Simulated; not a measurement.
The potassium ion K³⁺ in the configuration [Ne] 3s2 3p4 (high spin). Method: non-relativistic Kohn-Sham, exchange-only PBE, spin-polarised, spherical densities, point nucleus; computed with the in-house radial solver.

```
Z 19
configuration [Ne] 3s2 3p4
relativity non-relativistic
functional pbe,
spin polarised
nucleus point
```

The run was one of a batch (task.json lists them), launched with:
```bash
python run_ks.py task.json out
```

Wanted: the screened charge −r V(r) of the Kohn-Sham potential of spin up.

Close to the nucleus it reaches 18.9, near the nuclear charge 19. It falls through 11, midway between the nuclear and the ionic charge, at r = 0.22 bohr, and stands at 3.13 at the end of the plot (r = 4.4 bohr); the net charge is +3. The exact potential would level off one unit above the net charge.

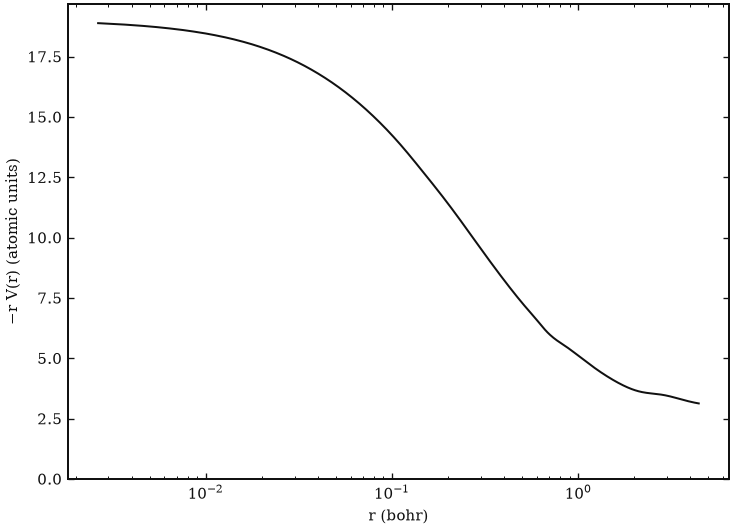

The run behind this needed 0.1 s of wall time on one thread (processor not recorded).
